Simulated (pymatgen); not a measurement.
# X-ray and neutron powder patterns of RbFeSe₂O₈

RbFeSe₂O₈ in the trigonal space group P321; a = 5.262 Å and c = 8.888 Å (computed by DFT). The two patterns below are simulations from the same structure, for Cu Kα radiation (1.5418 Å) and neutrons of 1.594 Å (without magnetic scattering). The axis d doesn’t depend on the wavelength, so lines of the same planes stand at the same place.

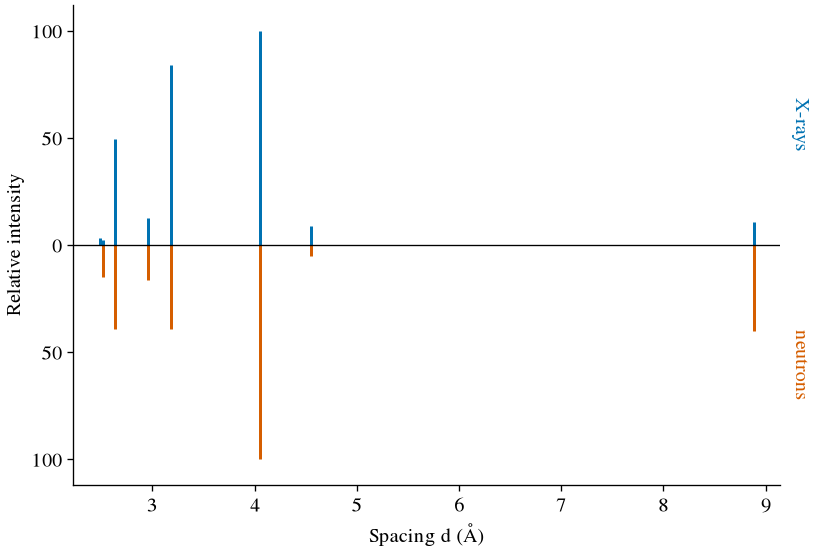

(101), at d = 4.055 Å, is the strongest line with both in the range shown. (001) goes from 11 % with X-rays to 40 % with neutrons. (012) goes from 84 % with X-rays to 39 % with neutrons. X-rays scatter from electrons, so Rb with 37 of them outweighs O with 8, and the atoms' scattering falls off towards small d. Neutrons scatter from nuclei, without such a fall-off, and with scattering lengths that have nothing to do with the number of electrons: 7.1 fm for Rb, 8.0 fm for Se, 9.4 fm for Fe and 5.8 fm for O. The X-ray pattern was computed with the atoms at rest, the neutron pattern with B factors of 0.7 to 1.2 Å². Both patterns are scaled to their strongest line in the range shown; lines under about 2 % are missing. Whether RbFeSe₂O₈ takes this structure at room conditions isn't tested here.

What the underlying runs cost (pymatgen, RbFeSe2O8), all on 1 thread of Arm Neoverse V1, shared host:

| run | wall time |
| --- | --- |
| X-ray powder pattern | 1.6 s |
| neutron powder pattern | 1.6 s |
